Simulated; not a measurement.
# Mn7BiO12: which magnetic order is lowest, part 2 of 3

A self-consistent run ends on one state, which hangs on the start. Several orders of Mn7BiO12 are therefore started and their energies compared.

Plane-wave spin-polarised DFT; first run at PBEsol with U = 4 eV on Mn d; each input names its own settings.

So far, largest site moment (μB): step 2 (start 1: ferro +++++++) 3.56.

## Step 3: Run 2 (ferri +++−−−−)

Level of this step: PBEsol with U = 4 eV on Mn d; plane-wave spin-polarised DFT, collinear, default PAW files, self-consistent single point.

Opposed moments come next; the k mesh has the same density, so that energies compare.

The shells start from the occupation matrices of the lowest run so far, in the hope that the orders share one orbital state.

input.yaml

```yaml
crystal:
  lattice:
    - [5.371688, -3.761209, 0.0]
    - [5.371688, 3.761209, 0.0]
    - [-5.358591, 0.0, 5.424921]
  atoms:
    - { symbol: Mn, position: [0.994469, 0.994469, 0.489726], spin: 4.5 }
    - { symbol: Mn, position: [0.49966, 0.49966, 0.002565], spin: 4.5 }
    - { symbol: Mn, position: [0.503355, 0.503355, 0.502024], spin: 4.5 }
    - { symbol: Mn, position: [0.485788, 0.001857, 0.999121], spin: -4.5 }
    - { symbol: Mn, position: [0.001857, 0.485788, 0.999121], spin: -4.5 }
    - { symbol: Mn, position: [0.499871, 0.002177, 0.497058], spin: -4.5 }
    - { symbol: Mn, position: [0.002177, 0.499871, 0.497058], spin: -4.5 }
    - { symbol: Bi, position: [0.967362, 0.967362, 0.987698] }
    - { symbol: O, position: [0.165046, 0.165046, 0.850303] }
    - { symbol: O, position: [0.810573, 0.810573, 0.487626] }
    - { symbol: O, position: [0.825759, 0.825759, 0.122192] }
    - { symbol: O, position: [0.173695, 0.173695, 0.480966] }
    - { symbol: O, position: [0.3174, 0.6998, 0.837057] }
    - { symbol: O, position: [0.6998, 0.3174, 0.837057] }
    - { symbol: O, position: [0.524315, 0.86998, 0.687392] }
    - { symbol: O, position: [0.86998, 0.524315, 0.687392] }
    - { symbol: O, position: [0.676959, 0.293334, 0.162012] }
    - { symbol: O, position: [0.293334, 0.676959, 0.162012] }
    - { symbol: O, position: [0.500307, 0.139896, 0.328309] }
    - { symbol: O, position: [0.139896, 0.500307, 0.328309] }
magnetization:
  spin_polarized: true
kpoints:
  mp_grid: { grid: [4, 4, 4] }
hamiltonian:
  xc: pbesol
  hubbard:
    occupation_matrices:
      a0_more:
        matrix:
          - [0.7419, -0.0171, 0.0, 0.1431, 0.0]
          - [-0.0171, 0.9939, 0.0, 0.0084, 0.0]
          - [0.0, 0.0, 0.9937, 0.0, -0.0004]
          - [0.1431, 0.0084, 0.0, 0.8964, 0.0]
          - [0.0, 0.0, -0.0004, 0.0, 0.993]
      a0_less:
        matrix:
          - [0.2028, 0.0114, 0.0, -0.0762, 0.0]
          - [0.0114, 0.0821, 0.0, -0.0004, 0.0]
          - [0.0, 0.0, 0.0415, 0.0, -0.0015]
          - [-0.0762, -0.0004, 0.0, 0.1244, 0.0]
          - [0.0, 0.0, -0.0015, 0.0, 0.0435]
      a1_more:
        matrix:
          - [0.9917, 0.0043, 0.0, -0.002, 0.0]
          - [0.0043, 0.9859, 0.0, 0.0057, 0.0]
          - [0.0, 0.0, 0.8453, 0.0, -0.1746]
          - [-0.002, 0.0057, 0.0, 0.9904, 0.0]
          - [0.0, 0.0, -0.1746, 0.0, 0.7858]
      a1_less:
        matrix:
          - [0.0597, -0.0045, 0.0, 0.0195, 0.0]
          - [-0.0045, 0.0737, 0.0, 0.0039, 0.0]
          - [0.0, 0.0, 0.1377, 0.0, 0.1082]
          - [0.0195, 0.0039, 0.0, 0.0753, 0.0]
          - [0.0, 0.0, 0.1082, 0.0, 0.1719]
      a2_more:
        matrix:
          - [0.9919, -0.0031, 0.0, 0.0002, 0.0]
          - [-0.0031, 0.9821, 0.0, -0.0041, 0.0]
          - [0.0, 0.0, 0.8406, 0.0, 0.1742]
          - [0.0002, -0.0041, 0.0, 0.9929, 0.0]
          - [0.0, 0.0, 0.1742, 0.0, 0.7956]
      a2_less:
        matrix:
          - [0.0535, 0.0001, 0.0, 0.0142, 0.0]
          - [0.0001, 0.0838, 0.0, -0.0083, 0.0]
          - [0.0, 0.0, 0.1423, 0.0, -0.1078]
          - [0.0142, -0.0083, 0.0, 0.0704, 0.0]
          - [0.0, 0.0, -0.1078, 0.0, 0.1661]
      a3_more:
        matrix:
          - [0.9643, -0.0446, 0.0148, 0.0053, 0.02]
          - [-0.0446, 0.8745, -0.0236, 0.0973, 0.0608]
          - [0.0148, -0.0236, 0.9322, 0.0888, 0.0251]
          - [0.0053, 0.0973, 0.0888, 0.8298, -0.0667]
          - [0.02, 0.0608, 0.0251, -0.0667, 0.9602]
      a3_less:
        matrix:
          - [0.0901, 0.0353, -0.0255, 0.0081, -0.0099]
          - [0.0353, 0.1477, -0.0001, -0.0399, -0.0352]
          - [-0.0255, -0.0001, 0.0975, -0.0541, -0.0136]
          - [0.0081, -0.0399, -0.0541, 0.1563, 0.0212]
          - [-0.0099, -0.0352, -0.0136, 0.0212, 0.087]
      a4_more:
        matrix:
          - [0.9643, -0.0446, -0.0148, 0.0053, -0.02]
          - [-0.0446, 0.8745, 0.0236, 0.0973, -0.0608]
          - [-0.0148, 0.0236, 0.9322, -0.0888, 0.0251]
          - [0.0053, 0.0973, -0.0888, 0.8298, 0.0667]
          - [-0.02, -0.0608, 0.0251, 0.0667, 0.9602]
      a4_less:
        matrix:
          - [0.0901, 0.0353, 0.0255, 0.0081, 0.0099]
          - [0.0353, 0.1477, 0.0001, -0.0399, 0.0352]
          - [0.0255, 0.0001, 0.0975, 0.0541, -0.0136]
          - [0.0081, -0.0399, 0.0541, 0.1563, -0.0212]
          - [0.0099, 0.0352, -0.0136, -0.0212, 0.087]
      a5_more:
        matrix:
          - [0.9524, 0.0203, 0.0123, -0.0302, -0.0293]
          - [0.0203, 0.8854, -0.0423, -0.0877, -0.0696]
          - [0.0123, -0.0423, 0.9796, -0.0311, -0.0242]
          - [-0.0302, -0.0877, -0.0311, 0.8653, -0.1107]
          - [-0.0293, -0.0696, -0.0242, -0.1107, 0.8951]
      a5_less:
        matrix:
          - [0.0999, -0.0315, -0.01, 0.027, 0.0277]
          - [-0.0315, 0.1401, 0.03, 0.0373, 0.0248]
          - [-0.01, 0.03, 0.0745, 0.0041, 0.0123]
          - [0.027, 0.0373, 0.0041, 0.1357, 0.0567]
          - [0.0277, 0.0248, 0.0123, 0.0567, 0.1078]
      a6_more:
        matrix:
          - [0.9524, 0.0203, -0.0123, -0.0302, 0.0293]
          - [0.0203, 0.8854, 0.0423, -0.0877, 0.0696]
          - [-0.0123, 0.0423, 0.9796, 0.0311, -0.0242]
          - [-0.0302, -0.0877, 0.0311, 0.8653, 0.1107]
          - [0.0293, 0.0696, -0.0242, 0.1107, 0.8951]
      a6_less:
        matrix:
          - [0.0999, -0.0315, 0.01, 0.027, -0.0277]
          - [-0.0315, 0.1401, -0.03, 0.0373, -0.0248]
          - [0.01, -0.03, 0.0745, -0.0041, 0.0123]
          - [0.027, 0.0373, -0.0041, 0.1357, -0.0567]
          - [-0.0277, -0.0248, 0.0123, -0.0567, 0.1078]
    sites:
      - { site: 0, l: d, u_eff: 4.0, starting_ns: [{ spin: up, occupation_matrix: a0_more }, { spin: down, occupation_matrix: a0_less }] }
      - { site: 1, l: d, u_eff: 4.0, starting_ns: [{ spin: up, occupation_matrix: a1_more }, { spin: down, occupation_matrix: a1_less }] }
      - { site: 2, l: d, u_eff: 4.0, starting_ns: [{ spin: up, occupation_matrix: a2_more }, { spin: down, occupation_matrix: a2_less }] }
      - { site: 3, l: d, u_eff: 4.0, starting_ns: [{ spin: up, occupation_matrix: a3_less }, { spin: down, occupation_matrix: a3_more }] }
      - { site: 4, l: d, u_eff: 4.0, starting_ns: [{ spin: up, occupation_matrix: a4_less }, { spin: down, occupation_matrix: a4_more }] }
      - { site: 5, l: d, u_eff: 4.0, starting_ns: [{ spin: up, occupation_matrix: a5_less }, { spin: down, occupation_matrix: a5_more }] }
      - { site: 6, l: d, u_eff: 4.0, starting_ns: [{ spin: up, occupation_matrix: a6_less }, { spin: down, occupation_matrix: a6_more }] }
    projectors: ortho-atomic
scf:
  occupations: { method: fermi_dirac, width: 0.05 }
  lower_state_search: "off"
checkpoint:
  write: ground.run
  compress: false
  write_wavefunctions: false
  write_every: 100000
```

Launch:

```sh
$ dft run input.yaml --threads 16 --pin off --max-ram 30720MiB --backend cpu --events-out ev --progress --plain --runs-dir out
```

Numbers of over 12 decimals in the logs are rounded to 6 here.

What it wrote:

```text
[...]
Crystal: 20 atoms, lattice volume = 219.211 Å³
Basis set: ecut = 420 eV, 4247 PW (Γ)
Bands: 135, of which v1, the nominal top of the filled ones, is band 96 counted from 1 (95 counted from 0)
Symmetry: 2 space group operations
[...]
k-points: 24 of 64 (time reversal used)
[...]
Starting moments: Σ|m| = 31.5 μB on 7 of 20 sites
[...]
SCF iter   1: F=—  HF=-46048.079667 eV  |F-HF|=—  |Δ(HF+E_count)|=         —  Δρ=9.60e-2 (↑9.44e-2 ↓9.60e-2)  dr2=7.13e1  dr2_m=1.26e0  M=-3.751 μB ∫|m|=28.596 μB  β_m=0.30  ethr=3.10e-3  ⟨swp⟩=5.0  Hψ=21124  notcnv=0  defer=356
[...]
SCF iter  18: F=-46041.274479 eV  HF=-46041.274479 eV  |F-HF|=1.26e-8  |Δ(HF+E_count)|=   3.16e-8  Δρ=2.07e-6 (↑2.07e-6 ↓1.63e-6)  dr2=2.00e-8  dr2_m=2.15e-9  M=-4.000 μB ∫|m|=29.572 μB  ethr=5.21e-11  ⟨swp⟩=2.5  Hψ=12530  notcnv=0
SCF 1 converged in 18 iterations: F = -46041.274479 eV  dr2 = 2.00e-8
[...]
SCF converged after 18 iterations
Magnetization: -4.0000 μB (94.0000 up, 98.0000 down)
Absolute magnetization: 29.6458 μB (∫|ρ↑−ρ↓|, with the PAW one-centre terms)
[...]
Per-site moments (μB) at R_I (Å): [(3.409723, 0.807938), (3.395499, 0.808436), (3.384604, 0.804420), (-3.438827, 0.801657), (-3.438827, 0.801657), (-3.476703, 0.805721), (-3.476703, 0.805721), (0.011193, 0.972562), (0.00624756, 0.807938), (0.016989, 0.810333), (0.00755881, 0.825004), (0.00538253, 0.813865), (-0.00725003, 0.801657), (-0.00725003, 0.801657), (-0.00511909, 0.813239), (-0.00511909, 0.813239), (0.000652546, 0.809480), (0.000652546, 0.809480), (0.00961008, 0.804420), (0.00961008, 0.804420)]
Free energy (F): -46041.274479 eV
[...]
Internal energy: -46041.251592 eV  (E = F + TS)
E sigma→0 (E₀):  -46041.263035 eV
Entropy (-TS):   -0.022887 eV (-1.144 meV/atom)
Fermi energy:    11.106759 eV
[...]
--- Specified on-site occupations, and those of the state reported ---
  electrons in the specified blocks: 35.9006 specified, 35.9007 found
  site 0 (l=d) ↑: largest change of an orbital's occupation 0.0965; electrons 4.6189 specified, 4.5303 found; spectral distance 0.0966
[...]
site 4 (l=d) ↓: largest change of an orbital's occupation 0.0526; electrons 4.5610 specified, 4.5421 found; spectral distance 0.0591
[...]
and 6 further, of a largest change up to 0.0470
Occupation matrices written to <dir>
```

Wall time 19 s (16 threads of Arm Neoverse V2, shared host); peak memory 3 GiB.

Site moment by atom:

| atom | site moment (μB) |
| --- | --- |
| Mn1 | 3.41 |
| Mn2 | 3.40 |
| Mn3 | 3.38 |
| Mn4 | -3.44 |
| Mn5 | -3.44 |
| Mn6 | -3.48 |
| Mn7 | -3.48 |
| Bi8 | 0.01 |
| O9 | 0.01 |
| O10 | 0.02 |
| O11 | 0.01 |
| O12 | 0.01 |
| O13 | -0.01 |
| O14 | -0.01 |
| O15 | -0.01 |
| O16 | -0.01 |
| O17 | 0.00 |
| O18 | 0.00 |
| O19 | 0.01 |
| O20 | 0.01 |

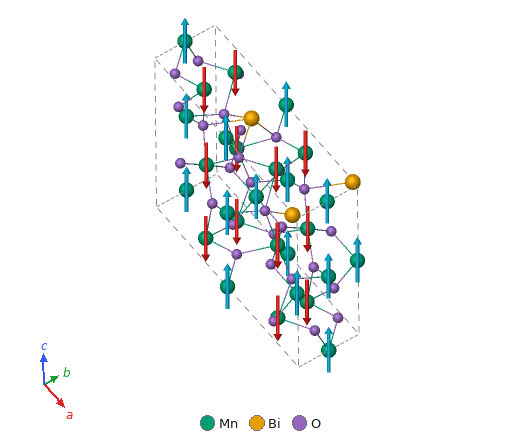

Site moment as arrows, the longest 3.48 μB. Up and down stand for the sign. Arrows give size and sign along the axis of quantisation, drawn up and down the page. The two directions have two colours. Bonds to atoms that aren't drawn are left out. Some periodic images of atoms are drawn too.

The run ends ferrimagnetic, with moments up to 3.48 μB, 32.3 meV an atom above the first run in free energy.

## Step 4: Run 3 (ferri ++++−−−)

The density is converged from the given moments; the state reached depends on that start.

To compare like with like, the orbital state of the lowest run so far is carried over.

Changes to input.yaml since step 3:

```diff
@@ -9,3 +9,3 @@
     - { symbol: Mn, position: [0.503355, 0.503355, 0.502024], spin: 4.5 }
-    - { symbol: Mn, position: [0.485788, 0.001857, 0.999121], spin: -4.5 }
+    - { symbol: Mn, position: [0.485788, 0.001857, 0.999121], spin: 4.5 }
     - { symbol: Mn, position: [0.001857, 0.485788, 0.999121], spin: -4.5 }
@@ -136,3 +136,3 @@
       - { site: 2, l: d, u_eff: 4.0, starting_ns: [{ spin: up, occupation_matrix: a2_more }, { spin: down, occupation_matrix: a2_less }] }
-      - { site: 3, l: d, u_eff: 4.0, starting_ns: [{ spin: up, occupation_matrix: a3_less }, { spin: down, occupation_matrix: a3_more }] }
+      - { site: 3, l: d, u_eff: 4.0, starting_ns: [{ spin: up, occupation_matrix: a3_more }, { spin: down, occupation_matrix: a3_less }] }
       - { site: 4, l: d, u_eff: 4.0, starting_ns: [{ spin: up, occupation_matrix: a4_less }, { spin: down, occupation_matrix: a4_more }] }
```

What it wrote:

```text
[...]
Crystal: 20 atoms, lattice volume = 219.211 Å³
Basis set: ecut = 420 eV, 4247 PW (Γ)
Bands: 135, of which v1, the nominal top of the filled ones, is band 96 counted from 1 (95 counted from 0)
Symmetry: 1 space group operations
[...]
k-points: 36 of 64 (time reversal used)
[...]
Starting moments: Σ|m| = 31.5 μB on 7 of 20 sites
[...]
Free energy (F): -46041.131896 eV
[...]
Internal energy: -46041.129307 eV  (E = F + TS)
E sigma→0 (E₀):  -46041.130602 eV
Entropy (-TS):   -0.002589 eV (-0.129 meV/atom)
Fermi energy:    11.026314 eV
[...]
--- Specified on-site occupations, and those of the state reported ---
  electrons in the specified blocks: 35.9006 specified, 35.8763 found
[...]
and 6 further, of a largest change up to 0.0422
Occupation matrices written to <dir>
[key lines of the parts left out:]
SCF converged after 18 iterations
Magnetization: 3.9994 μB (97.9997 up, 94.0003 down)
```

The job ended after 29 s (16 threads; peak memory 3.5 GiB; 7.3 min of CPU time).

Site moment by atom:

| atom | site moment (μB) |
| --- | --- |
| Mn1 | 3.45 |
| Mn2 | 3.43 |
| Mn3 | 3.42 |
| Mn4 | 3.35 |
| Mn5 | -3.40 |
| Mn6 | -3.37 |
| Mn7 | -3.47 |
| Bi8 | 0.01 |
| O9 | -0.04 |
| O10 | 0.00 |
| O11 | -0.03 |
| O12 | -0.01 |
| O13 | -0.10 |
| O14 | -0.02 |
| O15 | 0.02 |
| O16 | -0.02 |
| O17 | -0.10 |
| O18 | -0.01 |
| O19 | 0.03 |
| O20 | 0.00 |

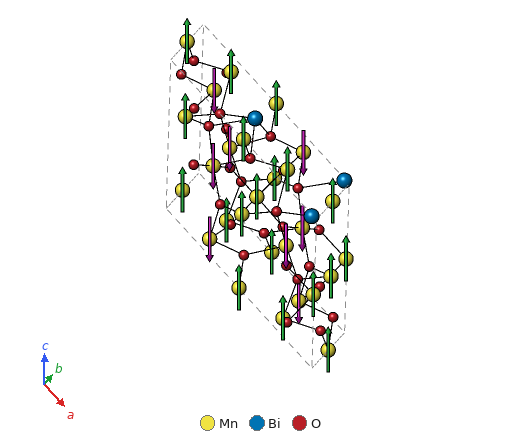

Site moment as arrows, the longest 3.47 μB. Up and down stand for the sign. Arrows give size and sign along the axis of quantisation, drawn up and down the page. The two directions have two colours. Bonds to atoms that aren't drawn are left out. Some periodic images of atoms are drawn too.

The run ends ferrimagnetic, with moments up to 3.47 μB, 39.4 meV an atom above the first run in free energy.

## Step 5: Order 4, typed as ferri +−+−−−−

The density is converged from the given moments; the state reached depends on that start.

To compare like with like, the orbital state of the lowest run so far is carried over.

Changes to input.yaml since step 4:

```diff
@@ -7,5 +7,5 @@
     - { symbol: Mn, position: [0.994469, 0.994469, 0.489726], spin: 4.5 }
-    - { symbol: Mn, position: [0.49966, 0.49966, 0.002565], spin: 4.5 }
+    - { symbol: Mn, position: [0.49966, 0.49966, 0.002565], spin: -4.5 }
     - { symbol: Mn, position: [0.503355, 0.503355, 0.502024], spin: 4.5 }
-    - { symbol: Mn, position: [0.485788, 0.001857, 0.999121], spin: 4.5 }
+    - { symbol: Mn, position: [0.485788, 0.001857, 0.999121], spin: -4.5 }
     - { symbol: Mn, position: [0.001857, 0.485788, 0.999121], spin: -4.5 }
@@ -134,5 +134,5 @@
       - { site: 0, l: d, u_eff: 4.0, starting_ns: [{ spin: up, occupation_matrix: a0_more }, { spin: down, occupation_matrix: a0_less }] }
-      - { site: 1, l: d, u_eff: 4.0, starting_ns: [{ spin: up, occupation_matrix: a1_more }, { spin: down, occupation_matrix: a1_less }] }
+      - { site: 1, l: d, u_eff: 4.0, starting_ns: [{ spin: up, occupation_matrix: a1_less }, { spin: down, occupation_matrix: a1_more }] }
       - { site: 2, l: d, u_eff: 4.0, starting_ns: [{ spin: up, occupation_matrix: a2_more }, { spin: down, occupation_matrix: a2_less }] }
-      - { site: 3, l: d, u_eff: 4.0, starting_ns: [{ spin: up, occupation_matrix: a3_more }, { spin: down, occupation_matrix: a3_less }] }
+      - { site: 3, l: d, u_eff: 4.0, starting_ns: [{ spin: up, occupation_matrix: a3_less }, { spin: down, occupation_matrix: a3_more }] }
       - { site: 4, l: d, u_eff: 4.0, starting_ns: [{ spin: up, occupation_matrix: a4_less }, { spin: down, occupation_matrix: a4_more }] }
```

What it wrote:

```text
[...]
Crystal: 20 atoms, lattice volume = 219.211 Å³
Basis set: ecut = 420 eV, 4247 PW (Γ)
Bands: 135, of which v1, the nominal top of the filled ones, is band 96 counted from 1 (95 counted from 0)
Symmetry: 2 space group operations
[...]
k-points: 24 of 64 (time reversal used)
[...]
Starting moments: Σ|m| = 31.5 μB on 7 of 20 sites
[...]
Free energy (F): -46041.496949 eV
[...]
Internal energy: -46041.471879 eV  (E = F + TS)
E sigma→0 (E₀):  -46041.484414 eV
Entropy (-TS):   -0.025070 eV (-1.254 meV/atom)
Fermi energy:    11.099609 eV
[...]
--- Specified on-site occupations, and those of the state reported ---
  electrons in the specified blocks: 35.9006 specified, 35.9086 found
[...]
and 6 further, of a largest change up to 0.0113
Occupation matrices written to <dir>
[key lines of the parts left out:]
SCF converged after 19 iterations
Magnetization: -12.0000 μB (90.0000 up, 102.0000 down)
```

The job ended after 22 s (16 threads; peak memory 3 GiB; 5.4 min of CPU time).

The run ends ferrimagnetic, with moments up to 3.52 μB, 21.1 meV an atom above the first run in free energy.

(Continued in part 3 of 3.)

[Logs and program files are shortened in this print: banners, set-up blocks, solver, clock and traceback lines can be left out without a mark of their own.]

[Logs are printed without paths, hosts, clocks, repeated set-up lines and the standing remarks that a program may print on its own settings, such as how far it seeks lower states.]

[Hosts, paths, dates, database ids (printed as entryN), source tags and the programs' standing remarks are cut or masked in the printed files.]

[Where a cell is said to come from a database of computed structures, the database is the Materials Project.]
